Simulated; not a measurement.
**Single-point calculation of Al6Co5Ru**

- system: Al6Co5Ru (P4/mmm, 12 atoms in the cell)
- method: DFT, PBE, plane waves, PAW, Ueff = 3 eV on Ru d, no spin polarisation

The structure was made by a generator, so it may or may not be a known phase.

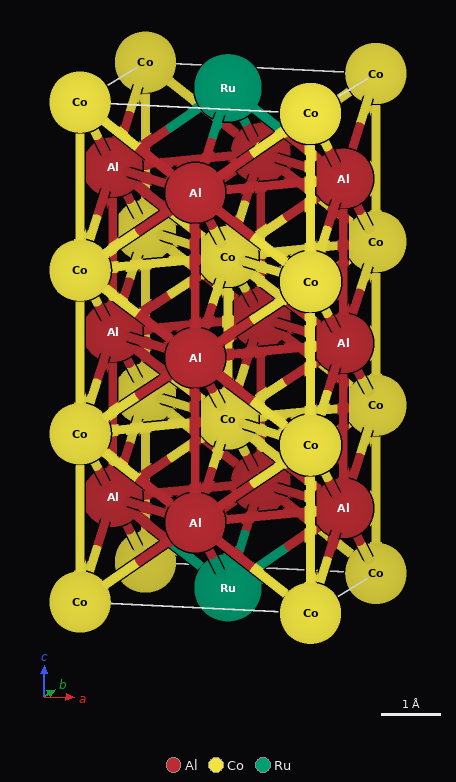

*The structure (ball-and-stick view of the cell of the calculation, seen slightly off an axis). An atom can appear more than once, as a periodic image.*

## The input
```yaml
crystal:
  lattice:
    - [4.0770590807, 0.0, 0.0]
    - [0.0, 4.0770590807, 0.0]
    - [0.0, 0.0, 8.6386823769]
  atoms:
    - { symbol: Al, position: [0.0, 0.5, 0.8299249464] }
    - { symbol: Al, position: [0.0, 0.5, 0.1700750536] }
    - { symbol: Al, position: [0.0, 0.5, 0.5] }
    - { symbol: Al, position: [0.5, 0.0, 0.8299249464] }
    - { symbol: Al, position: [0.5, 0.0, 0.1700750536] }
    - { symbol: Al, position: [0.5, 0.0, 0.5] }
    - { symbol: Co, position: [0.0, 0.0, 0.0] }
    - { symbol: Co, position: [0.0, 0.0, 0.3364041143] }
    - { symbol: Co, position: [0.0, 0.0, 0.6635958857] }
    - { symbol: Co, position: [0.5, 0.5, 0.3374969874] }
    - { symbol: Co, position: [0.5, 0.5, 0.6625030126] }
    - { symbol: Ru, position: [0.5, 0.5, 0.0] }
basis:
  ecutwfc: 420
kpoints:
  mp_grid: { grid: [10, 10, 6] }
hamiltonian:
  xc: pbe
  hubbard: { sites: [{ species: Ru, l: d, u_eff: 3.0 }], double_counting: fll }
scf:
  occupations: { method: gaussian, width: 0.1 }
  mixing: { algorithm: anderson, beta: 0.2, ndim: 4 }
  convergence: { dr2_threshold: 0.0001 }
output:
  forces: true
  eigenvalues: true
  stress: true
```

Hardware: 4 threads of Intel Xeon @ 2.50GHz (Skylake/Cascade Lake), 189 GiB of memory available, shared host.

Command:
```bash
dft run input.yaml --threads 4 --pin off --max-ram 8192MiB --backend cpu --events-out ev --progress --plain --runs-dir out
```

## Output
```
Warning: scf.convergence.dr2_threshold = 1e-4 eV is looser than this run's default, which is 1e-7 eV or tighter. The error in the forces grows as the threshold's square root, so leave the key out unless less accurate forces are enough
Warning: output.stress: scf.convergence.dr2_threshold = 1e-4 eV is looser than the 1.2e-9 eV advised for a printed stress (1e-10 eV for each atom of the cell: 12). What an SCF threshold leaves in a stress goes as its square root, and in the free energy as the threshold itself, and one threshold admits the most on a small cell: of the crystals measured, under no hybrid functional and no lock of the moments, on runs that ended without the residual-converged pass, on stresses that held no estimate of that error, the worst erred by over 100 MPa in a component at 1e-7 eV an atom and by under 5 at 1e-10. Set scf.convergence.dr2_threshold to 1.2e-9 eV or tighter. The threshold is an SCF's pass mark: one that does not reach it within its budget of iterations ends unconverged, or closes short of it on a stop that the run arms, and scf.convergence.dr2_threshold's page says what that costs each kind of run
Al: projections on atomic orbitals take those of the free atom [Ne] 3s2 3p1, of charge +0.00 (hamiltonian.pseudopotentials.projection_atoms); the dataset's partial waves leave at most 3.3e-8 of an orbital's norm unspanned inside its sphere
Co: projections on atomic orbitals take those of the free atom [Ne] 3s2 3p6 3d7 4s2, of charge +0.00 (hamiltonian.pseudopotentials.projection_atoms); the dataset's partial waves leave at most 1.4e-6 of an orbital's norm unspanned inside its sphere
Ru: projections on atomic orbitals take those of the free atom [Ar 3d10] 4s2 4p6 4d7 5s1, of charge +0.00 (hamiltonian.pseudopotentials.projection_atoms); the dataset's partial waves leave at most 8.1e-6 of an orbital's norm unspanned inside its sphere
Engine: dft, x86_64-unknown-linux-gnu
Pseudopotentials: kind: paw
Pseudopotential: Al, paw, valence charge 3, recommended cutoff 420 eV (normal), Al.paw
Pseudopotential: Co, paw, valence charge 17, recommended cutoff 420 eV (normal), Co.paw
Pseudopotential: Ru, paw, valence charge 16, recommended cutoff 420 eV (normal), Ru.paw
Functional definition: PBE
  parameter kappa = 0.804
  parameter beta = 0.06672455060314922
  exchange = pbe_x(kappa = kappa, mu = beta*pi^2/3)
  correlation = pbe_c(beta = beta)
Crystal: 12 atoms, lattice volume = 143.596 Å³
Basis set: ecut = 420 eV, 2789 PW (Γ), exchange–correlation on 60×60×120 points (8 copies of the dense FFT grid, shifted against one another)
Bands: 72, of which v1, the nominal top of the filled ones, is band 60 counted from 1 (59 counted from 0)
Symmetry: 16 space group operations
Space group: P4/mmm (ITA 123), of the structure as read, at distance tolerance 5.2e-5 Å
k-points: 84 of 600
Non-local potential: Al, projectors of the file, l = 0: 2, l = 1: 2, l = 2: 1
Non-local potential: Co, projectors of the file, l = 0: 3, l = 1: 2, l = 2: 3, l = 3: 1
Non-local potential: Ru, projectors of the file, l = 0: 3, l = 1: 2, l = 2: 2, l = 3: 1
PAW form: soft (Blöchl's): semilocal exchange-correlation on the pseudo side does not see the compensation charge
PAW one-centre angular grid: Al, 110 points (default); XC on 64 Gauss nodes
PAW one-centre angular grid: Co, 590 points (default); XC on 64 Gauss nodes
PAW one-centre angular grid: Ru, 590 points (default); XC on 64 Gauss nodes
Initial density: superposition of atomic densities (chi_scale 0.1, normalization cell, long waves of neutral atoms under a Hubbard term (reshape's long-wave potential 0.32 eV rms, cloud 2.67 Å wide))
Initial wavefunctions: pseudopotential atomic-orbital guess
Functional: x = pbe(κ = 0.804, μ = 0.2195149727645171), c = pbe(β = 0.06672455060314922)
SCF iter   1: F=—  HF=-34750.636395 eV  |F-HF|=—  |Δ(HF+E_count)|=         —  Δρ=2.77e-1  dr2=2.21e2  ethr=3.10e-3  ⟨swp⟩=8.3  Hψ=25186  notcnv=0  defer=25
preconditioner: auto → Kerker (q_TF=auto, 2.644 Å⁻¹)  [metal: Δε(μ)=0.004 eV  Ē_g=6.221 eV  σ=0.100 eV  W_gap=0.02  n_scr=46 (ndim 4)  ℏωp=26.1 eV  f_vac=0.000  D(μ)=5.21/eV (n_scr^D=38)]
SCF iter   2: F=—  HF=-34740.712674 eV  |F-HF|=—  |Δ(HF+E_count)|=    9.92e0  Δρ=1.06e-1  dr2=8.09e0  ethr=3.10e-3  ⟨swp⟩=3.4  Hψ=17434  notcnv=0  defer=440  κ⁻¹=1.0e0(r=1)
SCF iter   3: F=—  HF=-34739.851003 eV  |F-HF|=—  |Δ(HF+E_count)|=   8.62e-1  Δρ=4.72e-2  dr2=4.16e0  ethr=3.10e-3  ⟨swp⟩=2.2  Hψ=9476  notcnv=0  defer=430  κ⁻¹=3.5e-2(r=2)
SCF iter   4: F=—  HF=-34739.646771 eV  |F-HF|=—  |Δ(HF+E_count)|=   2.04e-1  Δρ=3.40e-2  dr2=1.83e0  ethr=3.10e-3  ⟨swp⟩=2.0  Hψ=6155  notcnv=0  defer=430  κ⁻¹=6.7e-3(r=3)
SCF iter   5: F=—  HF=-34739.535708 eV  |F-HF|=—  |Δ(HF+E_count)|=   1.11e-1  Δρ=2.60e-2  dr2=1.12e0  ethr=1.54e-3  ⟨swp⟩=2.0  Hψ=7432  notcnv=0  defer=422  κ⁻¹=4.1e-2(r=3)
SCF iter   6: F=—  HF=-34739.446251 eV  |F-HF|=—  |Δ(HF+E_count)|=   8.95e-2  Δρ=1.87e-2  dr2=5.70e-1  ethr=9.41e-4  ⟨swp⟩=2.0  Hψ=6250  notcnv=0  defer=425  κ⁻¹=8.2e-3(r=3)
SCF iter   7: F=—  HF=-34739.306222 eV  |F-HF|=—  |Δ(HF+E_count)|=   1.40e-1  Δρ=8.50e-3  dr2=1.02e-1  ethr=4.79e-4  ⟨swp⟩=2.2  Hψ=9185  notcnv=0  defer=425  κ⁻¹=1.4e-2(r=3)
SCF iter   8: F=—  HF=-34739.285682 eV  |F-HF|=—  |Δ(HF+E_count)|=   2.05e-2  Δρ=6.29e-3  dr2=5.81e-2  ethr=8.59e-5  ⟨swp⟩=1.5  Hψ=6862  notcnv=0  defer=423  κ⁻¹=2.6e-2(r=3)
SCF iter   9: F=—  HF=-34739.273932 eV  |F-HF|=—  |Δ(HF+E_count)|=   1.18e-2  Δρ=4.51e-3  dr2=2.07e-2  ethr=4.88e-5  ⟨swp⟩=1.0  Hψ=5695  notcnv=0  defer=423  κ⁻¹=4.3e-3(r=3)
SCF iter  10: F=—  HF=-34739.275372 eV  |F-HF|=—  |Δ(HF+E_count)|=   1.44e-3  Δρ=2.41e-3  dr2=9.33e-3  ethr=1.74e-5  ⟨swp⟩=2.0  Hψ=7192  notcnv=0  defer=423  κ⁻¹=5.1e-2(r=3)
SCF iter  11: F=—  HF=-34739.274201 eV  |F-HF|=—  |Δ(HF+E_count)|=   1.17e-3  Δρ=1.26e-3  dr2=4.19e-3  ethr=7.84e-6  ⟨swp⟩=2.0  Hψ=5895  notcnv=0  defer=423  κ⁻¹=8.0e-3(r=3)
SCF iter  12: F=—  HF=-34739.273413 eV  |F-HF|=—  |Δ(HF+E_count)|=   7.88e-4  Δρ=9.39e-4  dr2=1.88e-3  ethr=3.52e-6  ⟨swp⟩=2.1  Hψ=7447  notcnv=0  defer=423  κ⁻¹=6.7e-3(r=3)
SCF iter  13: F=—  HF=-34739.273443 eV  |F-HF|=—  |Δ(HF+E_count)|=   2.94e-5  Δρ=6.46e-4  dr2=9.06e-4  ethr=1.58e-6  ⟨swp⟩=1.0  Hψ=5622  notcnv=0  defer=423  κ⁻¹=3.2e-2(r=3)
SCF iter  14: F=—  HF=-34739.273438 eV  |F-HF|=—  |Δ(HF+E_count)|=   5.07e-6  Δρ=5.47e-4  dr2=6.15e-4  ethr=7.62e-7  ⟨swp⟩=1.0  Hψ=5610  notcnv=0  defer=423  κ⁻¹=3.7e-2(r=3)
SCF iter  15: F=—  HF=-34739.273415 eV  |F-HF|=—  |Δ(HF+E_count)|=   2.25e-5  Δρ=3.95e-4  dr2=3.63e-4  ethr=5.17e-7  ⟨swp⟩=1.0  Hψ=5613  notcnv=0  defer=423  κ⁻¹=5.0e-2(r=3)
SCF iter  16: F=—  HF=-34739.273287 eV  |F-HF|=—  |Δ(HF+E_count)|=   1.28e-4  Δρ=2.21e-4  dr2=4.71e-5  ethr=3.05e-7  ⟨swp⟩=2.3  Hψ=7935  notcnv=0  defer=423  κ⁻¹=3.0e-3(r=3)
SCF iter  17: F=-34739.273301 eV  HF=-34739.273309 eV  |F-HF|=7.45e-6  |Δ(HF+E_count)|=   2.16e-5  Δρ=1.70e-4  dr2=4.08e-5  ethr=3.96e-8  ⟨swp⟩=10.9  Hψ=25468  notcnv=0
SCF 1 converged in 17 iterations: F = -34739.273301 eV  dr2 = 4.08e-5
  greatest PAW one-centre occupation: 1.000 electrons in one spin orbital (limit 2), on the Co atom at site 6 (counted from 0), in its partial waves of l = 1
```

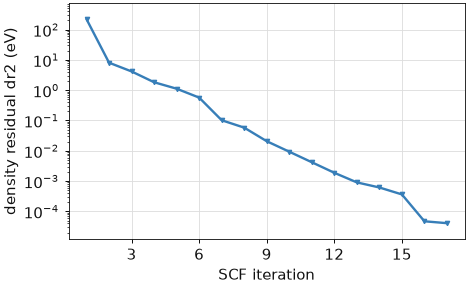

*Convergence of the self-consistent field: density residual dr2 against the SCF iteration.*

The residual falls at every step.

```
SCF converged after 17 iterations
Stability not checked: this state was not tested for a lower state beside it, because the mixer in use, unlike msr1, does not test its closes by its own steps (another_mixer; see scf.mixing.algorithm and scf.lower_state_search)
Free energy (F): -34739.273301 eV
Harris-Foulkes:  -34739.273309 eV  (|F-HF|=7.45e-6)
Internal energy: -34739.256573 eV  (E = F + TS)
E sigma→0 (E₀):  -34739.264937 eV
Entropy (-TS):   -0.016729 eV (-1.394 meV/atom)
Fermi energy:    14.529220 eV
--- Per-component energies (eV) ---
  E_band       = -1546.943413
  E_kinetic    = 2960.207642
  E_local      = -20297.299213  (includes V_loc(G=0)·N_el)
  E_nonlocal   = 2688.422581
  E_hartree    = 8637.925868
  E_xc         = -1235.699494
  E_vxc        = -1454.448818  (∫ρ·V_xc dr)
  E_hubbard    = 2.428454  (on-site DFT+U / exact-exchange correction)
  E_vhub       = -6.938399  (the Hubbard potential's part of the band-sum identity)
  E_paw        = -13855.379255  (= ΣΔE_a)
  E_vpaw       = -2713.094346  (= ΣTr[D̂ρ^β])
  E_aug_tail   = 0.000202  (compensation charges beyond the density's cutoff)
  E_ewald      = -13639.863359
  E_smearing   = -0.016729  (= −TS)
  E_closure    = -0.000000  (closes the sum)
  Σ components = -34739.273301   (vs F -34739.273301, Δ=0.00e0)
--- Forces (eV/Å), atoms counted from 1 ---
  atom   1  Al     0.00000000     0.00000000     0.10662798
  atom   2  Al     0.00000000     0.00000000    -0.10662798
  atom   3  Al     0.00000000    -0.00000000     0.00000000
  atom   4  Al     0.00000000     0.00000000     0.10662798
  atom   5  Al     0.00000000     0.00000000    -0.10662798
  atom   6  Al    -0.00000000    -0.00000000     0.00000000
  atom   7  Co     0.00000000     0.00000000     0.00000000
  atom   8  Co     0.00000000     0.00000000    -0.00444990
  atom   9  Co     0.00000000     0.00000000     0.00444990
  atom  10  Co     0.00000000     0.00000000     0.02897760
  atom  11  Co     0.00000000     0.00000000    -0.02897760
  atom  12  Ru     0.00000000     0.00000000     0.00000000
  max |Σ_I F_I| component: 2.98e-19 eV/Å
--- Stress (GPa, compression-positive) ---
       -0.505207       0.000000       0.000000
        0.000000      -0.505207       0.000000
        0.000000       0.000000      -0.676681
  P = ⅓ Tr σ = -0.5624 GPa (-5.624 kbar)
--- Band table (eV; the first three rows and the last of 84) ---
  k-point 0: bands = ["-80.0695", "-80.0676", "-80.0587", "-80.0570", "-79.7909", "-56.6853", "-43.4029", "-43.4029", "-43.4007", "-43.4007", "-43.3838", "-43.3695", "-43.3695", "-43.3676", "-43.3676", "-43.3635", "-43.3590", "-43.3413", "-43.1348", "-43.0858", "-43.0858", "-26.8427", "-26.7923", "-26.7923", "3.8443", "5.8369", "5.9759", "8.8684", "9.9647", "10.1716", "10.3285", "10.3285", "10.3916", "10.6526", "10.9926", "10.9926", "11.4821", "11.4831", "11.8384", "12.0105", "12.1922", "12.1922", "12.1938", "13.0137", "13.0137", "13.1330", "13.1330", "13.3101", "13.3101", "13.6255", "13.6380", "13.8134", "13.8814", "13.9201", "13.9201", "14.2485", "14.3911", "14.4131", "15.2536", "15.3529", "15.7837", "15.8219", "15.8219", "16.1393", "16.1393", "16.9408", "17.2716", "18.0173", "18.0540", "18.3086", "19.3511", "20.5085"]
  k-point 1: bands = ["-80.0695", "-80.0676", "-80.0588", "-80.0570", "-79.7909", "-56.6853", "-43.4029", "-43.4029", "-43.4007", "-43.4007", "-43.3838", "-43.3695", "-43.3695", "-43.3676", "-43.3676", "-43.3636", "-43.3590", "-43.3412", "-43.1348", "-43.0858", "-43.0858", "-26.8427", "-26.7923", "-26.7923", "3.9001", "5.3070", "6.5941", "8.8850", "9.7157", "9.8832", "10.3168", "10.3168", "10.4621", "10.8817", "11.0397", "11.0397", "11.4916", "11.5606", "11.8708", "11.9709", "12.0631", "12.0631", "12.2243", "13.0162", "13.0162", "13.1177", "13.2419", "13.2419", "13.4110", "13.4110", "13.8144", "13.8802", "13.8856", "13.8856", "14.1175", "14.2487", "14.3912", "14.4130", "15.2312", "15.2537", "15.3459", "15.3459", "16.1285", "16.6072", "16.6072", "16.9407", "17.2969", "17.9729", "18.1339", "18.2582", "19.1981", "20.1591"]
  k-point 2: bands = ["-80.0695", "-80.0677", "-80.0588", "-80.0571", "-79.7909", "-56.6853", "-43.4029", "-43.4029", "-43.4007", "-43.4007", "-43.3838", "-43.3695", "-43.3695", "-43.3676", "-43.3676", "-43.3639", "-43.3590", "-43.3409", "-43.1349", "-43.0858", "-43.0858", "-26.8427", "-26.7923", "-26.7923", "4.0607", "4.8202", "7.3474", "8.9219", "8.9623", "9.7545", "10.2958", "10.2958", "10.5651", "11.0695", "11.1530", "11.1530", "11.5130", "11.6750", "11.8392", "11.8392", "11.9074", "11.9988", "12.2673", "12.6516", "12.9712", "12.9712", "13.4583", "13.4583", "13.7005", "13.7005", "13.8079", "13.8079", "13.8164", "13.8777", "14.2491", "14.3913", "14.4129", "14.4751", "14.7719", "14.7719", "15.1477", "15.2539", "16.7793", "16.9406", "17.1080", "17.1080", "17.3974", "17.9405", "18.1211", "18.2718", "18.8959", "19.2403"]
  k-point 83: bands = ["-80.0688", "-80.0671", "-80.0593", "-80.0577", "-79.7914", "-56.6850", "-43.4067", "-43.4067", "-43.4041", "-43.4041", "-43.3829", "-43.3667", "-43.3667", "-43.3646", "-43.3646", "-43.3645", "-43.3585", "-43.3412", "-43.1348", "-43.0862", "-43.0862", "-26.8410", "-26.7985", "-26.7985", "7.9910", "7.9910", "8.4222", "8.5932", "8.5932", "8.5972", "8.6445", "9.0267", "9.0852", "9.0852", "11.4185", "11.8122", "12.0435", "12.1419", "12.2418", "12.2418", "12.3506", "12.3804", "12.4545", "12.4892", "12.4915", "12.4915", "12.5207", "12.9230", "12.9230", "12.9830", "12.9872", "13.0896", "13.1205", "13.2006", "13.2006", "13.4173", "13.7494", "13.7494", "13.8782", "13.8782", "14.4772", "14.5481", "14.7590", "14.7627", "15.5159", "15.5477", "17.5920", "17.8189", "18.5310", "18.5310", "21.1102", "21.1102"]
Occupation matrices written to [file]
```

## Summary

| quantity | value |
| --- | --- |
| outcome | converged |
| space group (tolerance 0.01 Å) | P4/mmm (123) |
| electrons treated | 119 |
| free energy | −34739.2733 eV |
| Fermi energy | 14.529 eV |
| gap on the k-point mesh | none (metallic) |
| pressure | −0.56 GPa |
| largest force (length of the vector) | 0.107 eV/Å |
| wall time | 2 min (CPU time 3.9 min) |
| peak memory | 1.5 GiB |

## Remarks

Settings chosen away from the usual ones: scf.mixing.algorithm set to anderson; scf.mixing.beta set to 0.2; scf.mixing.ndim set to 4; hamiltonian.hubbard set to {"sites": [{"species": "Ru", "l": "d", "u_eff": 3.0}], "double_counting": "fll"}; scf.convergence.dr2_threshold set to 0.0001. These settings are looser than, or depart from, a standard set-up, so the numbers are not reference values for this system. The program warns: the SCF threshold is loose for the printed forces; the SCF threshold is looser than advised for the printed stress. The run has no spin polarisation, so a magnetic state may lie lower.
